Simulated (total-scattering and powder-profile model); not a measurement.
# Ag₅Pb₂O₆: one structure, two pair distribution functions

Ag₅Pb₂O₆ in the trigonal space group P3̄1m, with a = 5.941 Å and c = 6.435 Å. Both functions were computed from this structure, cut at Q = 27 Å⁻¹.

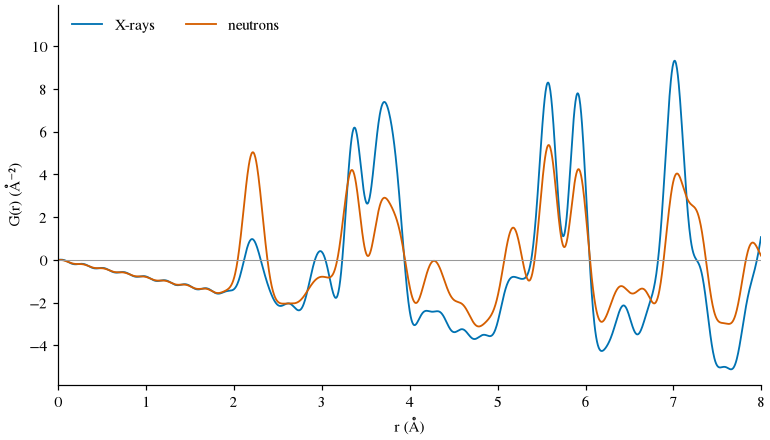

Every pair of atoms contributes at the same distance to both curves, but not with the same weight, since it counts by the product of what both atoms scatter. Pb–Pb pairs, nearest at 3.43 Å, have a weight of 5.69 with X-rays and 2.16 with neutrons (1 would be a pair of average scatterers). X-rays weigh atoms by their electrons (Pb 82, Ag 47 and O 8), neutrons by nuclear scattering lengths (Pb 9.4 fm, Ag 5.9 fm and O 5.8 fm).
